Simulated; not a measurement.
**C₈H₁₄FNOTi: single points with varied inputs**

How do the results and run time of C₈H₁₄FNOTi respond when the settings are drawn wide?

Method: the settings change from run to run; program: unnamed code, Gaussian basis.

### Step 1. The molecule

The structure was relaxed beforehand with PBE0-D4 in a triple-zeta def2 set.

26 atoms, charge 0, spin multiplicity 1.

Atoms are counted from 1 here; the program's logs count them from 0.

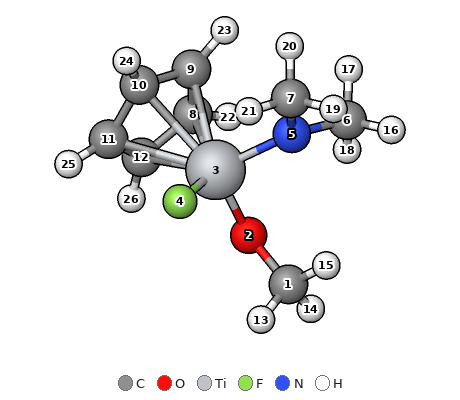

The structure; carbon grey, oxygen red, titanium light grey, fluorine green, nitrogen blue, hydrogen white; atoms are numbered from 1 in the order of the file.

### Step 2. r2SCANh/STO-3G

Options: D4 dispersion, relativity set to scalar.

The input, in.yaml:

```yaml
crystal:
  periodic: [false, false, false]
  atoms:
    - {symbol: C, position_ang: [-1.419157, -1.544355, -2.149594]}
    - {symbol: O, position_ang: [-0.454921, -1.556344, -1.133635]}
    - {symbol: Ti, position_ang: [0.469546, -0.122978, -0.504371]}
    - {symbol: F, position_ang: [1.146260, 0.790961, -1.892805]}
    - {symbol: N, position_ang: [-0.967335, 0.997761, 0.001981]}
    - {symbol: C, position_ang: [-2.086340, 0.545466, 0.783762]}
    - {symbol: C, position_ang: [-0.791850, 2.427229, 0.041301]}
    - {symbol: C, position_ang: [1.056029, -1.382970, 1.423189]}
    - {symbol: C, position_ang: [1.262210, -0.019617, 1.722022]}
    - {symbol: C, position_ang: [2.310409, 0.447862, 0.900605]}
    - {symbol: C, position_ang: [2.755798, -0.628698, 0.104375]}
    - {symbol: C, position_ang: [1.982935, -1.757421, 0.426482]}
    - {symbol: H, position_ang: [-0.948699, -1.453010, -3.134938]}
    - {symbol: H, position_ang: [-1.984300, -2.481984, -2.123939]}
    - {symbol: H, position_ang: [-2.119170, -0.707868, -2.029652]}
    - {symbol: H, position_ang: [-3.016082, 1.025639, 0.448370]}
    - {symbol: H, position_ang: [-1.966674, 0.782590, 1.853081]}
    - {symbol: H, position_ang: [-2.209528, -0.535211, 0.688871]}
    - {symbol: H, position_ang: [-1.690013, 2.937207, -0.333358]}
    - {symbol: H, position_ang: [-0.609184, 2.793700, 1.063983]}
    - {symbol: H, position_ang: [0.047737, 2.731100, -0.587231]}
    - {symbol: H, position_ang: [0.295658, -2.020272, 1.849676]}
    - {symbol: H, position_ang: [0.706010, 0.566392, 2.438570]}
    - {symbol: H, position_ang: [2.678290, 1.462789, 0.855044]}
    - {symbol: H, position_ang: [3.513468, -0.573211, -0.662877]}
    - {symbol: H, position_ang: [2.038901, -2.724746, -0.048913]}
basis:
  gaussian: {orbitals: STO-3G}
hamiltonian: {xc: {name: r2SCANh}, dispersion: d4, pseudopotentials: {relativity: scalar}}
output: {forces: true}
```

Started as:

```console
> dft run in.yaml --threads 11 --pin off --events-out ev --progress --plain --max-ram 174080MiB --backend cpu
```

Output, shortened:

```text
Functional definition: r2SCANh
  name "r2SCANh"
  cite "Bursch, Neugebauer, Ehlert & Grimme, J. Chem. Phys. 156, 134105 (2022) doi:10.1063/5.0086040"
  cite "Furness, Kaplan, Ning, Perdew & Sun, J. Phys. Chem. Lett. 11, 8208 (2020) doi:10.1021/acs.jpclett.0c02405"
  cite "Furness, Kaplan, Ning, Perdew & Sun, J. Phys. Chem. Lett. 11, 9248 (2020) doi:10.1021/acs.jpclett.0c03077"
  parent r2scan
[...]
1240 factors; integrals over basis functions are off by at most 6.1e-5 eV
[...]
mean field -37568.15971251 eV, -1380.6044048215 hartree, gradient 4.9e-5 eV, S^2 0.000000; 0 other end points of the search recorded, 0 dependent functions left out
[...]
reference -37568.15972117 eV, -1380.6044051397 hartree; 54, 54 occupied and 33, 33 virtual orbitals, 1240 factors
Total energy: -37568.39394583 eV, -1380.6130127373 hartree
Relativity: scalar
Atom 0 at    -1.419157    -1.544355    -2.149594 Å, force    -0.610221     0.208527    -0.654581 eV/Å
Atom 1 at    -0.454921    -1.556344    -1.133635 Å, force     2.153714     1.196826     1.812381 eV/Å
Atom 2 at     0.469546    -0.122978    -0.504371 Å, force     1.609316    -0.014956    -1.960690 eV/Å
Atom 3 at     1.146260     0.790961    -1.892805 Å, force    -1.438760    -1.747005     2.572028 eV/Å
Atom 4 at    -0.967335     0.997761     0.001981 Å, force     1.718904    -1.450314    -1.330049 eV/Å
[...]
Atom 10 at     2.755798    -0.628698     0.104375 Å, force     0.316318     0.180543    -0.808047 eV/Å
Atom 11 at     1.982935    -1.757421     0.426482 Å, force    -0.242613    -0.619736    -0.586622 eV/Å
Atom 12 at    -0.948699    -1.453010    -3.134938 Å, force     0.073164    -0.005772    -0.608393 eV/Å
Atom 13 at    -1.984300    -2.481984    -2.123939 Å, force    -0.406433    -0.477524    -0.108207 eV/Å
Atom 14 at    -2.119170    -0.707868    -2.029652 Å, force    -0.451693     0.286034    -0.104463 eV/Å
Atom 15 at    -3.016082     1.025639     0.448370 Å, force    -0.354235     0.109111    -0.023533 eV/Å
Atom 16 at    -1.966674     0.782590     1.853081 Å, force    -0.054068     0.024962     0.307318 eV/Å
Atom 17 at    -2.209528    -0.535211     0.688871 Å, force     0.010389    -0.334181    -0.053958 eV/Å
Atom 18 at    -1.690013     2.937207    -0.333358 Å, force    -0.257805     0.288883    -0.065527 eV/Å
Atom 19 at    -0.609184     2.793700     1.063983 Å, force     0.063388     0.204850     0.233756 eV/Å
Atom 20 at     0.047737     2.731100    -0.587231 Å, force     0.290654     0.053787    -0.177959 eV/Å
Atom 21 at     0.295658    -2.020272     1.849676 Å, force    -0.242124    -0.295798     0.277603 eV/Å
Atom 22 at     0.706010     0.566392     2.438570 Å, force    -0.206661     0.238521     0.341135 eV/Å
Atom 23 at     2.678290     1.462789     0.855044 Å, force     0.229787     0.389549     0.081089 eV/Å
Atom 24 at     3.513468    -0.573211    -0.662877 Å, force     0.425282    -0.013903    -0.265065 eV/Å
Atom 25 at     2.038901    -2.724746    -0.048913 Å, force     0.107907    -0.481647    -0.142698 eV/Å
Dipole moment:    -0.103318     0.068076     0.007620 e Å
```

Run time: 2.3 s. Hardware: 11 threads of AMD EPYC 7R13, shared host.

Largest force 3.426 eV/Å, dipole 0.60 D.

### Step 3. PBEsol/6-31G*

Set apart from the defaults: atoms shaken by 0.08 Å, D3(BJ) dispersion, relativity set to scalar.

The input, in.yaml:

```yaml
crystal:
  periodic: [false, false, false]
  atoms:
    - {symbol: C, position_ang: [-1.362385, -1.511642, -2.052213]}
    - {symbol: O, position_ang: [-0.453374, -1.523628, -1.080120]}
    - {symbol: Ti, position_ang: [0.580090, -0.155922, -0.483649]}
    - {symbol: F, position_ang: [1.050867, 0.733146, -1.867234]}
    - {symbol: N, position_ang: [-0.918309, 1.068802, -0.056647]}
    - {symbol: C, position_ang: [-1.970202, 0.553478, 0.807579]}
    - {symbol: C, position_ang: [-0.771535, 2.428767, -0.016271]}
    - {symbol: C, position_ang: [1.112250, -1.485380, 1.453493]}
    - {symbol: C, position_ang: [1.279936, -0.045028, 1.739378]}
    - {symbol: C, position_ang: [2.320714, 0.545953, 1.067409]}
    - {symbol: C, position_ang: [2.886262, -0.695736, 0.033725]}
    - {symbol: C, position_ang: [2.062694, -1.718895, 0.323686]}
    - {symbol: H, position_ang: [-1.057247, -1.397868, -3.199575]}
    - {symbol: H, position_ang: [-2.016233, -2.438789, -2.004463]}
    - {symbol: H, position_ang: [-2.098967, -0.675697, -2.088510]}
    - {symbol: H, position_ang: [-2.984196, 1.003675, 0.482265]}
    - {symbol: H, position_ang: [-1.892851, 0.766788, 1.850040]}
    - {symbol: H, position_ang: [-2.205457, -0.513614, 0.702237]}
    - {symbol: H, position_ang: [-1.759689, 3.004620, -0.334338]}
    - {symbol: H, position_ang: [-0.471492, 2.858071, 1.047433]}
    - {symbol: H, position_ang: [-0.056060, 2.634100, -0.634847]}
    - {symbol: H, position_ang: [0.311351, -1.973760, 1.869556]}
    - {symbol: H, position_ang: [0.601547, 0.583728, 2.560252]}
    - {symbol: H, position_ang: [2.592236, 1.575421, 0.938495]}
    - {symbol: H, position_ang: [3.496512, -0.600997, -0.576792]}
    - {symbol: H, position_ang: [2.052440, -2.725423, 0.064598]}
basis:
  gaussian: {orbitals: "6-31G*"}
hamiltonian: {xc: {name: PBEsol}, dispersion: d3bj, pseudopotentials: {relativity: scalar}}
```

Launched as before.

Output:

```text
Functional definition: PBEsol
  name "PBEsol"
  cite "Perdew et al., Phys. Rev. Lett. 100, 136406 (2008) doi:10.1103/PhysRevLett.100.136406"
  cite "Perdew, Burke & Ernzerhof, Phys. Rev. Lett. 77, 3865 (1996) doi:10.1103/PhysRevLett.77.3865"
  parent pbesol
  exchange = pbesol_x
  correlation = pbesol_c
2785 factors; their error is unknown
mean field evaluation 1: about -37866.2549 eV, gradient 1.1e2 eV
mean field evaluation 2: about -37357.9642 eV, gradient 5.0e2 eV
mean field evaluation 4: about -37843.8808 eV, gradient 1.7e2 eV
mean field evaluation 8: about -37893.0876 eV, gradient 5.5e-1 eV
mean field -37893.08831408 eV, -1392.5453106847 hartree, gradient 9.4e-6 eV, S^2 0.000000; 0 other end points of the search recorded, 0 dependent functions left out
reference -37893.08840224 eV, -1392.5453139245 hartree; 54, 54 occupied and 175, 175 virtual orbitals, 2785 factors
Total energy: -37893.46045421 eV, -1392.5589865821 hartree
Relativity: scalar
```

Run time: 2.1 s. Hardware: 11 threads of AMD EPYC 7R13, shared host.

### Step 4. PBEsol/6-31G*

This run has charge +1, multiplicity 2, atoms shaken by 0.08 Å.

The input, in.yaml:

```yaml
crystal:
  periodic: [false, false, false]
  atoms:
    - {symbol: C, position_ang: [-1.382571, -1.549890, -2.128862]}
    - {symbol: O, position_ang: [-0.542744, -1.702341, -1.009624]}
    - {symbol: Ti, position_ang: [0.435590, -0.184447, -0.407734]}
    - {symbol: F, position_ang: [1.112803, 0.832298, -1.914846]}
    - {symbol: N, position_ang: [-0.995593, 1.032948, 0.141076]}
    - {symbol: C, position_ang: [-2.129132, 0.391335, 0.754920]}
    - {symbol: C, position_ang: [-0.814807, 2.372702, 0.003156]}
    - {symbol: C, position_ang: [1.028502, -1.335204, 1.404231]}
    - {symbol: C, position_ang: [1.208337, 0.072614, 1.881946]}
    - {symbol: C, position_ang: [2.287536, 0.420519, 0.871732]}
    - {symbol: C, position_ang: [2.888681, -0.697207, 0.261066]}
    - {symbol: C, position_ang: [2.037333, -1.606267, 0.577900]}
    - {symbol: H, position_ang: [-0.891523, -1.507803, -3.000586]}
    - {symbol: H, position_ang: [-2.099005, -2.524501, -2.101238]}
    - {symbol: H, position_ang: [-2.192307, -0.657841, -2.065197]}
    - {symbol: H, position_ang: [-2.974578, 0.970477, 0.475422]}
    - {symbol: H, position_ang: [-2.033991, 0.771665, 1.814403]}
    - {symbol: H, position_ang: [-2.191950, -0.545468, 0.817317]}
    - {symbol: H, position_ang: [-1.686046, 2.823590, -0.343130]}
    - {symbol: H, position_ang: [-0.590322, 2.833432, 1.057790]}
    - {symbol: H, position_ang: [0.019728, 2.811740, -0.590022]}
    - {symbol: H, position_ang: [0.341544, -2.015258, 1.774526]}
    - {symbol: H, position_ang: [0.714735, 0.497436, 2.482748]}
    - {symbol: H, position_ang: [2.626934, 1.449882, 0.875370]}
    - {symbol: H, position_ang: [3.412668, -0.730752, -0.644127]}
    - {symbol: H, position_ang: [2.186451, -2.715889, -0.120739]}
basis:
  gaussian: {orbitals: "6-31G*"}
total_charge: 1
magnetization: {spin_polarized: true, initial_magnetization: 1}
hamiltonian: {xc: {name: PBEsol}}
```

The command is unchanged.

Output:

```text
Functional definition: PBEsol
  name "PBEsol"
  cite "Perdew et al., Phys. Rev. Lett. 100, 136406 (2008) doi:10.1103/PhysRevLett.100.136406"
  cite "Perdew, Burke & Ernzerhof, Phys. Rev. Lett. 77, 3865 (1996) doi:10.1103/PhysRevLett.77.3865"
  parent pbesol
  exchange = pbesol_x
  correlation = pbesol_c
2785 factors; their error is unknown
mean field evaluation 1: about -37741.7468 eV, gradient 8.8e1 eV
mean field evaluation 2: about -37165.2442 eV, gradient 3.7e2 eV
mean field evaluation 4: about -37632.7041 eV, gradient 2.1e2 eV
mean field evaluation 8: about -37743.3064 eV, gradient 8.2e1 eV
mean field evaluation 16: about -37776.4951 eV, gradient 1.3e-5 eV
mean field evaluation 32: about -37776.4148 eV, gradient 1.6e0 eV
mean field -37776.49507821 eV, -1388.2605882962 hartree, gradient 3.0e-5 eV, S^2 0.755216; 6 other end points of the search recorded, 0 dependent functions left out
reference -37776.49516734 eV, -1388.2605915718 hartree; 54, 53 occupied and 175, 176 virtual orbitals, 2785 factors
Total energy: -37776.49516734 eV, -1388.2605915718 hartree
```

Run time: 6.5 s. Hardware: 11 threads of AMD EPYC 7R13, shared host.

⟨S²⟩ 0.755.

### Step 5. SPW92/def2-mTZVP

Options: unrestricted orbitals, the search for lower states set to full.

The input, in.yaml:

```yaml
crystal:
  periodic: [false, false, false]
  atoms:
    - {symbol: C, position_ang: [-1.419157, -1.544355, -2.149594]}
    - {symbol: O, position_ang: [-0.454921, -1.556344, -1.133635]}
    - {symbol: Ti, position_ang: [0.469546, -0.122978, -0.504371]}
    - {symbol: F, position_ang: [1.146260, 0.790961, -1.892805]}
    - {symbol: N, position_ang: [-0.967335, 0.997761, 0.001981]}
    - {symbol: C, position_ang: [-2.086340, 0.545466, 0.783762]}
    - {symbol: C, position_ang: [-0.791850, 2.427229, 0.041301]}
    - {symbol: C, position_ang: [1.056029, -1.382970, 1.423189]}
    - {symbol: C, position_ang: [1.262210, -0.019617, 1.722022]}
    - {symbol: C, position_ang: [2.310409, 0.447862, 0.900605]}
    - {symbol: C, position_ang: [2.755798, -0.628698, 0.104375]}
    - {symbol: C, position_ang: [1.982935, -1.757421, 0.426482]}
    - {symbol: H, position_ang: [-0.948699, -1.453010, -3.134938]}
    - {symbol: H, position_ang: [-1.984300, -2.481984, -2.123939]}
    - {symbol: H, position_ang: [-2.119170, -0.707868, -2.029652]}
    - {symbol: H, position_ang: [-3.016082, 1.025639, 0.448370]}
    - {symbol: H, position_ang: [-1.966674, 0.782590, 1.853081]}
    - {symbol: H, position_ang: [-2.209528, -0.535211, 0.688871]}
    - {symbol: H, position_ang: [-1.690013, 2.937207, -0.333358]}
    - {symbol: H, position_ang: [-0.609184, 2.793700, 1.063983]}
    - {symbol: H, position_ang: [0.047737, 2.731100, -0.587231]}
    - {symbol: H, position_ang: [0.295658, -2.020272, 1.849676]}
    - {symbol: H, position_ang: [0.706010, 0.566392, 2.438570]}
    - {symbol: H, position_ang: [2.678290, 1.462789, 0.855044]}
    - {symbol: H, position_ang: [3.513468, -0.573211, -0.662877]}
    - {symbol: H, position_ang: [2.038901, -2.724746, -0.048913]}
basis:
  gaussian: {orbitals: def2-mTZVP}
magnetization: {spin_polarized: true, initial_magnetization: 0}
hamiltonian: {xc: {name: SPW92}}
scf: {lower_state_search: full}
output: {forces: true}
```

Started as:

```console
> dft run in.yaml --threads 11 --pin off --events-out ev --progress --plain --max-ram 174080MiB --backend cuda --devices 0, --max-vram 75GiB
```

Output, shortened:

```text
Functional definition: SPW92
  name "SPW92"
  cite "Dirac, Proc. Camb. Phil. Soc. 26, 376 (1930) doi:10.1017/S0305004100016108"
  cite "Slater, Phys. Rev. 81, 385 (1951) doi:10.1103/PhysRev.81.385"
  cite "Perdew & Wang, Phys. Rev. B 45, 13244 (1992) doi:10.1103/PhysRevB.45.13244"
[...]
2863 factors; their error is unknown
[...]
mean field -37724.54657689 eV, -1386.3515160848 hartree, gradient 2.3e-5 eV, S^2 0.000000; 5 other end points of the search recorded, 0 dependent functions left out
[...]
reference -37724.54663983 eV, -1386.3515183975 hartree; 54, 54 occupied and 235, 235 virtual orbitals, 2863 factors
Total energy: -37724.54663983 eV, -1386.3515183975 hartree
Atom 0 at    -1.419157    -1.544355    -2.149594 Å, force     0.306850     0.000583     0.343725 eV/Å
Atom 1 at    -0.454921    -1.556344    -1.133635 Å, force    -0.061903     0.000178     0.052172 eV/Å
[...]
Atom 16 at    -1.966674     0.782590     1.853081 Å, force     0.054433     0.079460     0.330164 eV/Å
Atom 17 at    -2.209528    -0.535211     0.688871 Å, force    -0.019486    -0.364739    -0.049359 eV/Å
Atom 18 at    -1.690013     2.937207    -0.333358 Å, force    -0.283571     0.147936    -0.110438 eV/Å
Atom 19 at    -0.609184     2.793700     1.063983 Å, force     0.054178     0.094746     0.318533 eV/Å
Atom 20 at     0.047737     2.731100    -0.587231 Å, force     0.279669     0.081167    -0.213508 eV/Å
Atom 21 at     0.295658    -2.020272     1.849676 Å, force    -0.282566    -0.230554     0.145120 eV/Å
Atom 22 at     0.706010     0.566392     2.438570 Å, force    -0.229116     0.229419     0.263862 eV/Å
Atom 23 at     2.678290     1.462789     0.855044 Å, force     0.125560     0.366823    -0.027558 eV/Å
Atom 24 at     3.513468    -0.573211    -0.662877 Å, force     0.263330     0.025588    -0.281386 eV/Å
Atom 25 at     2.038901    -2.724746    -0.048913 Å, force     0.007640    -0.346516    -0.180643 eV/Å
Dipole moment:    -0.348374     0.084308     0.252357 e Å
```

Run time: 11 s. Hardware: 1 × H100 with 11 threads of AMD EPYC 7R13, shared host.

Largest force 0.610 eV/Å, dipole 2.11 D, ⟨S²⟩ 0.000.

### Step 6. r2SCAN50/def2-TZVP

This run has charge -1, multiplicity 2, atoms shaken by 0.08 Å, D3(BJ) dispersion.

The input, in.yaml:

```yaml
crystal:
  periodic: [false, false, false]
  atoms:
    - {symbol: C, position_ang: [-1.513054, -1.581285, -2.136109]}
    - {symbol: O, position_ang: [-0.604964, -1.519203, -1.185653]}
    - {symbol: Ti, position_ang: [0.402839, -0.189177, -0.481618]}
    - {symbol: F, position_ang: [1.153144, 0.868241, -1.808700]}
    - {symbol: N, position_ang: [-1.032709, 1.049730, 0.046417]}
    - {symbol: C, position_ang: [-2.178412, 0.492072, 0.700579]}
    - {symbol: C, position_ang: [-0.812570, 2.434558, 0.005919]}
    - {symbol: C, position_ang: [1.140759, -1.248029, 1.447677]}
    - {symbol: C, position_ang: [1.183457, -0.090079, 1.688983]}
    - {symbol: C, position_ang: [2.445162, 0.489974, 1.113269]}
    - {symbol: C, position_ang: [2.762423, -0.740722, 0.119649]}
    - {symbol: C, position_ang: [2.041464, -1.640947, 0.579787]}
    - {symbol: H, position_ang: [-0.860034, -1.413424, -3.029488]}
    - {symbol: H, position_ang: [-1.939007, -2.346041, -2.106594]}
    - {symbol: H, position_ang: [-2.038528, -0.610947, -2.063729]}
    - {symbol: H, position_ang: [-2.917453, 0.965950, 0.462832]}
    - {symbol: H, position_ang: [-1.950631, 0.665228, 1.779432]}
    - {symbol: H, position_ang: [-2.126906, -0.632993, 0.626454]}
    - {symbol: H, position_ang: [-1.730434, 2.790770, -0.380653]}
    - {symbol: H, position_ang: [-0.531338, 2.795337, 1.108992]}
    - {symbol: H, position_ang: [-0.014906, 2.687308, -0.601125]}
    - {symbol: H, position_ang: [0.249160, -2.076452, 1.797858]}
    - {symbol: H, position_ang: [0.759874, 0.521053, 2.335131]}
    - {symbol: H, position_ang: [2.790066, 1.490377, 0.985825]}
    - {symbol: H, position_ang: [3.436297, -0.654795, -0.726526]}
    - {symbol: H, position_ang: [2.032431, -2.813377, -0.069076]}
basis:
  gaussian: {orbitals: def2-TZVP}
total_charge: -1
magnetization: {spin_polarized: true, initial_magnetization: 1}
hamiltonian: {xc: {name: r2SCAN50}, dispersion: d3bj}
```

The command is unchanged.

Output, shortened:

```text
Warning: the engine holds no damping parameters fitted to this dispersion correction and functional, so the run takes those fitted to r2scan50 beside the three-body term, which d3bj leaves out (hamiltonian.dispersion, under Limitations)
Functional definition: r2SCAN50
  name "r2SCAN50"
  cite "Bursch, Neugebauer, Ehlert & Grimme, J. Chem. Phys. 156, 134105 (2022) doi:10.1063/5.0086040"
  cite "Furness, Kaplan, Ning, Perdew & Sun, J. Phys. Chem. Lett. 11, 8208 (2020) doi:10.1021/acs.jpclett.0c02405"
  cite "Furness, Kaplan, Ning, Perdew & Sun, J. Phys. Chem. Lett. 11, 9248 (2020) doi:10.1021/acs.jpclett.0c03077"
  parent r2scan
[...]
3425 factors; their error is unknown
[...]
mean field -37882.13291529 eV, -1392.1427072049 hartree, gradient 2.5e-5 eV, S^2 0.757262; 6 other end points of the search recorded, 0 dependent functions left out
reference -37882.13292907 eV, -1392.1427077112 hartree; 55, 54 occupied and 415, 416 virtual orbitals, 3425 factors
Total energy: -37882.46496614 eV, -1392.1549098486 hartree
```

It took 16 s on 1 × H100 with 11 threads of AMD EPYC 7R13, shared host.

⟨S²⟩ 0.757.

### Step 7. revPBE/cc-pVDZ

This run has atoms shaken by 0.08 Å, high accuracy.

The input, in.yaml:

```yaml
crystal:
  periodic: [false, false, false]
  atoms:
    - {symbol: C, position_ang: [-1.482007, -1.533711, -2.113742]}
    - {symbol: O, position_ang: [-0.449583, -1.605638, -1.139723]}
    - {symbol: Ti, position_ang: [0.472684, -0.097070, -0.527820]}
    - {symbol: F, position_ang: [1.195929, 0.777184, -1.941913]}
    - {symbol: N, position_ang: [-0.897290, 1.002683, 0.058989]}
    - {symbol: C, position_ang: [-2.049290, 0.568603, 0.802875]}
    - {symbol: C, position_ang: [-0.803933, 2.591612, -0.011749]}
    - {symbol: C, position_ang: [1.114053, -1.395181, 1.290052]}
    - {symbol: C, position_ang: [1.138822, -0.078945, 1.884502]}
    - {symbol: C, position_ang: [2.449984, 0.445886, 1.014224]}
    - {symbol: C, position_ang: [2.862900, -0.691416, 0.053475]}
    - {symbol: C, position_ang: [2.113487, -1.823966, 0.430347]}
    - {symbol: H, position_ang: [-1.089366, -1.416316, -3.205540]}
    - {symbol: H, position_ang: [-1.960498, -2.514267, -2.192520]}
    - {symbol: H, position_ang: [-2.146720, -0.699207, -1.926792]}
    - {symbol: H, position_ang: [-3.057924, 1.136893, 0.433249]}
    - {symbol: H, position_ang: [-1.947067, 0.763979, 1.858223]}
    - {symbol: H, position_ang: [-2.206271, -0.584574, 0.693167]}
    - {symbol: H, position_ang: [-1.767795, 2.925021, -0.462989]}
    - {symbol: H, position_ang: [-0.690459, 2.819868, 1.095258]}
    - {symbol: H, position_ang: [0.088549, 2.646759, -0.679967]}
    - {symbol: H, position_ang: [0.366684, -2.182308, 1.926250]}
    - {symbol: H, position_ang: [0.776527, 0.694230, 2.397634]}
    - {symbol: H, position_ang: [2.635161, 1.533769, 0.819080]}
    - {symbol: H, position_ang: [3.518853, -0.636991, -0.685666]}
    - {symbol: H, position_ang: [2.033176, -2.660711, -0.016245]}
basis:
  gaussian: {orbitals: cc-pVDZ}
hamiltonian: {xc: {name: revPBE}}
accuracy: high
```

Started as:

```console
> dft run in.yaml --threads 11 --pin off --events-out ev --progress --plain --max-ram 174080MiB --backend cpu
```

Output:

```text
Functional definition: revPBE
  name "revPBE"
  cite "Zhang & Yang, Phys. Rev. Lett. 80, 890 (1998) doi:10.1103/PhysRevLett.80.890"
  cite "Perdew, Burke & Ernzerhof, Phys. Rev. Lett. 77, 3865 (1996) doi:10.1103/PhysRevLett.77.3865"
  parameter kappa = 1.245
  parameter beta = 0.06672455060314922
  exchange = pbe_x(kappa = kappa, mu = beta*pi^2/3)
  correlation = pbe_c(beta = beta)
6750 factors; integrals over basis functions are off by at most 2.6e-8 eV
mean field evaluation 1: about -37866.4861 eV, gradient 9.5e1 eV
mean field evaluation 2: about -37535.1423 eV, gradient 4.4e2 eV
mean field evaluation 4: about -37850.5518 eV, gradient 1.5e2 eV
mean field evaluation 8: about -37888.3429 eV, gradient 2.1e-3 eV
mean field -37888.34290002 eV, -1392.3709199347 hartree, gradient 2.1e-8 eV, S^2 0.000000; 0 other end points of the search recorded, 0 dependent functions left out
reference -37888.34291180 eV, -1392.3709203673 hartree; 54, 54 occupied and 213, 213 virtual orbitals, 6750 factors
Total energy: -37888.34291180 eV, -1392.3709203673 hartree
```

Run time: 13 s. Hardware: 11 threads of AMD EPYC 7R13, shared host; peak memory 2.9 GiB.

(Continued in part 2 of 2.)
